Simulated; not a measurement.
# C₆H₇N: single points with varied inputs

How do the results and run time of C₆H₇N respond when the settings are drawn wide?

Program: an electronic-structure code, Gaussian basis. Level of theory: the settings change from run to run. These are calculated values, not measurements.

## 1. The molecule

The geometry comes from an earlier relaxation with PBE0-D4 in a triple-zeta def2 set; it is a stationary point, not always the lowest conformer.

SMILES `Cc1ccncc1`, 14 atoms, charge 0, spin multiplicity 1.

Atoms are counted from 1 here; the program's logs count them from 0.

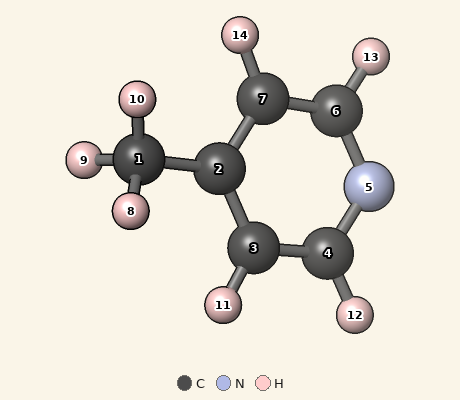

The geometry (carbon dark grey, nitrogen light blue, hydrogen pink); atoms are numbered from 1 in the order of the file.

## 2. BHLYP/cc-pVTZ-DK

Options: D4 dispersion.

File in.yaml:

```yaml
crystal:
  periodic: [false, false, false]
  atoms:
    - {symbol: C, position_ang: [0.541879, -1.232762, 1.488819]}
    - {symbol: C, position_ang: [0.150074, -0.318247, 0.372449]}
    - {symbol: C, position_ang: [-0.655708, -0.749877, -0.674603]}
    - {symbol: C, position_ang: [-1.013804, 0.143315, -1.671669]}
    - {symbol: N, position_ang: [-0.629944, 1.414677, -1.698790]}
    - {symbol: C, position_ang: [0.142734, 1.825747, -0.699570]}
    - {symbol: C, position_ang: [0.554831, 1.011057, 0.342862]}
    - {symbol: H, position_ang: [0.606060, -2.268295, 1.150783]}
    - {symbol: H, position_ang: [-0.200695, -1.194984, 2.291739]}
    - {symbol: H, position_ang: [1.503440, -0.947130, 1.918310]}
    - {symbol: H, position_ang: [-1.001963, -1.776987, -0.717651]}
    - {symbol: H, position_ang: [-1.642385, -0.185006, -2.495366]}
    - {symbol: H, position_ang: [0.455074, 2.866279, -0.732319]}
    - {symbol: H, position_ang: [1.190406, 1.412204, 1.125015]}
basis:
  gaussian: {orbitals: cc-pVTZ-DK}
hamiltonian: {xc: {name: BHLYP}, dispersion: d4}
output: {forces: true}
```

The run is started by

```bash
> dft run in.yaml --threads 2 --pin off --events-out ev --progress --plain --max-ram 32768MiB --backend cuda --devices 0, --max-vram 18GiB
```

The program printed (excerpt; [...] marks lines left out):

```text
Functional definition: BHLYP
  name "BHLYP"
  cite "Becke, J. Chem. Phys. 98, 1372 (1993) doi:10.1063/1.464304"
  cite "Becke, Phys. Rev. A 38, 3098 (1988) doi:10.1103/PhysRevA.38.3098"
  cite "Lee, Yang & Parr, Phys. Rev. B 37, 785 (1988) doi:10.1103/PhysRevB.37.785"
[...]
1787 factors; their error is unknown
[...]
mean field -7827.08067199 eV, -287.6399093098 hartree, gradient 5.6e-5 eV, S^2 0.000000; 0 other end points of the search recorded, 0 dependent functions left out
[...]
reference -7827.08085175 eV, -287.6399159160 hartree; 25, 25 occupied and 283, 283 virtual orbitals, 1787 factors
Total energy: -7827.47687521 eV, -287.6544695097 hartree
Relativity: scalar
Atom 0 at     0.541879    -1.232762     1.488819 Å, force     0.047938    -0.156348     0.212523 eV/Å
Atom 1 at     0.150074    -0.318247     0.372449 Å, force    -0.089669     0.210620    -0.257293 eV/Å
Atom 2 at    -0.655708    -0.749877    -0.674603 Å, force     0.002327    -0.000887     0.001642 eV/Å
Atom 3 at    -1.013804     0.143315    -1.671669 Å, force     0.000401     0.060430    -0.031893 eV/Å
Atom 4 at    -0.629944     1.414677    -1.698790 Å, force     0.137973    -0.301748     0.362457 eV/Å
Atom 5 at     0.142734     1.825747    -0.699570 Å, force    -0.033996     0.013115    -0.061744 eV/Å
Atom 6 at     0.554831     1.011057     0.342862 Å, force     0.001055    -0.003306     0.001001 eV/Å
Atom 7 at     0.606060    -2.268295     1.150783 Å, force    -0.010465     0.303106     0.095736 eV/Å
Atom 8 at    -0.200695    -1.194984     2.291739 Å, force     0.213214    -0.012242    -0.228245 eV/Å
Atom 9 at     1.503440    -0.947130     1.918310 Å, force    -0.276077    -0.087717    -0.131737 eV/Å
Atom 10 at    -1.001963    -1.776987    -0.717651 Å, force     0.115248     0.360221     0.005589 eV/Å
Atom 11 at    -1.642385    -0.185006    -2.495366 Å, force     0.225384     0.117628     0.296474 eV/Å
Atom 12 at     0.455074     2.866279    -0.732319 Å, force    -0.112036    -0.373121     0.012445 eV/Å
Atom 13 at     1.190406     1.412204     1.125015 Å, force    -0.221297    -0.129750    -0.276956 eV/Å
Dipole moment:     0.148238    -0.344958     0.420386 e Å
```

Run time: 8 s. Hardware: 1 × H100 (card shared with other runs) with 2 threads of AMD EPYC 7R13, shared host; peak host memory 0.87 GiB.

Largest force 0.491 eV/Å, dipole 2.71 D.

## 3. PBE-QIDH/ANO-RCC-VTZP

Options: charge -1, multiplicity 2, high accuracy.

Edit in.yaml of step 2 so:

```diff
@@ -18,4 +18,7 @@
 basis:
-  gaussian: {orbitals: cc-pVTZ-DK}
-hamiltonian: {xc: {name: BHLYP}, dispersion: d4}
+  gaussian: {orbitals: ANO-RCC-VTZP}
+total_charge: -1
+magnetization: {spin_polarized: true, initial_magnetization: 1}
+hamiltonian: {xc: {name: PBE-QIDH}}
+accuracy: high
 output: {forces: true}
```

Same command.

The program printed (excerpt; [...] marks lines left out):

```text
Functional definition: PBE-QIDH
  name "PBE-QIDH"
  cite "Brémond, Sancho-García, Pérez-Jiménez & Adamo, J. Chem. Phys. 141, 031101 (2014) doi:10.1063/1.4890314"
  cite "Perdew, Burke & Ernzerhof, Phys. Rev. Lett. 77, 3865 (1996) doi:10.1103/PhysRevLett.77.3865"
[...]
5926 factors; integrals over basis functions are off by at most 2.8e-9 eV
[...]
mean field -7808.74048692 eV, -286.9659199399 hartree, gradient 7.2e-8 eV, S^2 0.750235; 8 other end points of the search recorded, 0 dependent functions left out
7 core orbitals not correlated: weight in the atoms' cores, before any rotation towards them, 1.000 or more for the frozen orbitals, at most 0.000 for the correlated occupied ones
reference -7808.74048831 eV, -286.9659199911 hartree; 19, 18 occupied and 282, 283 virtual orbitals, 5926 factors
second order -36.30079983 eV of doubles, -0.00000000 eV of singles
[...]
Atom 4 at    -0.629944     1.414677    -1.698790 Å, force    -0.027746     0.108465    -0.150757 eV/Å
Atom 5 at     0.142734     1.825747    -0.699570 Å, force     0.037849    -0.045800     0.115606 eV/Å
Atom 6 at     0.554831     1.011057     0.342862 Å, force     0.002938     0.143141    -0.027920 eV/Å
Atom 7 at     0.606060    -2.268295     1.150783 Å, force    -0.004352     0.147717     0.079309 eV/Å
Atom 8 at    -0.200695    -1.194984     2.291739 Å, force     0.077699    -0.003759    -0.085060 eV/Å
Atom 9 at     1.503440    -0.947130     1.918310 Å, force    -0.148173    -0.064713    -0.044122 eV/Å
Atom 10 at    -1.001963    -1.776987    -0.717651 Å, force     0.089764     0.205804     0.047068 eV/Å
Atom 11 at    -1.642385    -0.185006    -2.495366 Å, force     0.112774     0.056070     0.148430 eV/Å
Atom 12 at     0.455074     2.866279    -0.732319 Å, force    -0.053795    -0.186024     0.007976 eV/Å
Atom 13 at     1.190406     1.412204     1.125015 Å, force    -0.134036    -0.120108    -0.140801 eV/Å
Dipole moment:    -0.370097     0.900417    -1.114672 e Å
```

It took 1.7 min on 1 × H100 (card shared with other runs) with 2 threads of AMD EPYC 7R13, shared host; peak host memory 4.9 GiB.

Largest force 0.229 eV/Å, ⟨S²⟩ 0.750.

## 4. BHLYP/cc-pVTZ

Options: D4 dispersion.

Edit in.yaml of step 3 so:

```diff
@@ -18,7 +18,4 @@
 basis:
-  gaussian: {orbitals: ANO-RCC-VTZP}
-total_charge: -1
-magnetization: {spin_polarized: true, initial_magnetization: 1}
-hamiltonian: {xc: {name: PBE-QIDH}}
-accuracy: high
+  gaussian: {orbitals: cc-pVTZ}
+hamiltonian: {xc: {name: BHLYP}, dispersion: d4}
 output: {forces: true}
```

Same command.

The program printed (excerpt; [...] marks lines left out):

```text
Functional definition: BHLYP
  name "BHLYP"
  cite "Becke, J. Chem. Phys. 98, 1372 (1993) doi:10.1063/1.464304"
  cite "Becke, Phys. Rev. A 38, 3098 (1988) doi:10.1103/PhysRevA.38.3098"
  cite "Lee, Yang & Parr, Phys. Rev. B 37, 785 (1988) doi:10.1103/PhysRevB.37.785"
[...]
1788 factors; their error is unknown
[...]
mean field -7823.83747406 eV, -287.5207239842 hartree, gradient 3.1e-5 eV, S^2 0.000000; 0 other end points of the search recorded, 0 dependent functions left out
[...]
reference -7823.83765381 eV, -287.5207305899 hartree; 25, 25 occupied and 283, 283 virtual orbitals, 1788 factors
Total energy: -7824.23367727 eV, -287.5352841836 hartree
Atom 0 at     0.541879    -1.232762     1.488819 Å, force     0.048825    -0.157637     0.213715 eV/Å
Atom 1 at     0.150074    -0.318247     0.372449 Å, force    -0.088041     0.206897    -0.252787 eV/Å
[...]
Atom 4 at    -0.629944     1.414677    -1.698790 Å, force     0.138288    -0.302496     0.363383 eV/Å
Atom 5 at     0.142734     1.825747    -0.699570 Å, force    -0.034065     0.023459    -0.067001 eV/Å
Atom 6 at     0.554831     1.011057     0.342862 Å, force     0.004843    -0.000654     0.005619 eV/Å
Atom 7 at     0.606060    -2.268295     1.150783 Å, force    -0.010201     0.299701     0.095173 eV/Å
Atom 8 at    -0.200695    -1.194984     2.291739 Å, force     0.211066    -0.012330    -0.225586 eV/Å
Atom 9 at     1.503440    -0.947130     1.918310 Å, force    -0.273130    -0.087175    -0.130005 eV/Å
Atom 10 at    -1.001963    -1.776987    -0.717651 Å, force     0.113913     0.356527     0.005318 eV/Å
Atom 11 at    -1.642385    -0.185006    -2.495366 Å, force     0.222594     0.114923     0.293452 eV/Å
Atom 12 at     0.455074     2.866279    -0.732319 Å, force    -0.109979    -0.368776     0.013498 eV/Å
Atom 13 at     1.190406     1.412204     1.125015 Å, force    -0.219005    -0.128166    -0.274179 eV/Å
Dipole moment:     0.148378    -0.345294     0.420796 e Å
```

Run time: 7.5 s. Hardware: 1 × H100 (card shared with other runs) with 2 threads of AMD EPYC 7R13, shared host; peak host memory 0.86 GiB.

Largest force 0.493 eV/Å, dipole 2.71 D.

## 5. B3LYP/def2-TZVP

Set apart from the defaults: charge -1, multiplicity 2, restricted open-shell orbitals.

Edit in.yaml of step 4 so:

```diff
@@ -18,4 +18,6 @@
 basis:
-  gaussian: {orbitals: cc-pVTZ}
-hamiltonian: {xc: {name: BHLYP}, dispersion: d4}
+  gaussian: {orbitals: def2-TZVP}
+total_charge: -1
+magnetization: {spin_polarized: false, initial_magnetization: 1}
+hamiltonian: {xc: {name: B3LYP}}
 output: {forces: true}
```

The run is started by

```bash
> dft run in.yaml --threads 2 --pin off --events-out ev --progress --plain --max-ram 32768MiB --backend cpu
```

The program printed (excerpt; [...] marks lines left out):

```text
Functional definition: B3LYP
  name "B3LYP"
  cite "Stephens, Devlin, Chabalowski & Frisch, J. Phys. Chem. 98, 11623 (1994) doi:10.1021/j100096a001"
  cite "Becke, Phys. Rev. A 38, 3098 (1988) doi:10.1103/PhysRevA.38.3098"
  cite "Lee, Yang & Parr, Phys. Rev. B 37, 785 (1988) doi:10.1103/PhysRevB.37.785"
  cite "Vosko, Wilk & Nusair, Can. J. Phys. 58, 1200 (1980) doi:10.1139/p80-159"
[...]
1543 factors; their error is unknown
[...]
mean field -7827.85337719 eV, -287.6683057023 hartree, gradient 2.4e-6 eV, S^2 0.750000; 8 other end points of the search recorded, 0 dependent functions left out
[...]
reference -7827.85366940 eV, -287.6683164405 hartree; 26, 25 occupied and 233, 234 virtual orbitals, 1543 factors
Total energy: -7827.85366940 eV, -287.6683164405 hartree
Atom 0 at     0.541879    -1.232762     1.488819 Å, force    -0.242556     0.443524    -0.476487 eV/Å
[...]
Atom 4 at    -0.629944     1.414677    -1.698790 Å, force    -0.739346     1.535359    -1.847200 eV/Å
Atom 5 at     0.142734     1.825747    -0.699570 Å, force     1.147658     0.104140     1.738583 eV/Å
Atom 6 at     0.554831     1.011057     0.342862 Å, force     0.142390     1.828421    -0.508430 eV/Å
Atom 7 at     0.606060    -2.268295     1.150783 Å, force     0.037764    -0.247261     0.024354 eV/Å
Atom 8 at    -0.200695    -1.194984     2.291739 Å, force    -0.184160    -0.239086     0.622869 eV/Å
Atom 9 at     1.503440    -0.947130     1.918310 Å, force     0.189249    -0.015611     0.153903 eV/Å
Atom 10 at    -1.001963    -1.776987    -0.717651 Å, force    -0.058429    -0.112952    -0.063029 eV/Å
Atom 11 at    -1.642385    -0.185006    -2.495366 Å, force    -0.081180    -0.132279    -0.086045 eV/Å
Atom 12 at     0.455074     2.866279    -0.732319 Å, force     0.100224     0.130796     0.066509 eV/Å
Atom 13 at     1.190406     1.412204     1.125015 Å, force     0.086405     0.096871     0.059660 eV/Å
Dipole moment:     0.179114    -0.358958     0.409049 e Å
```

Run time: 47 s. Hardware: 2 threads of AMD EPYC 7R13, shared host; peak memory 1.2 GiB.

Largest force 2.513 eV/Å.

[end of part 1 of 2]
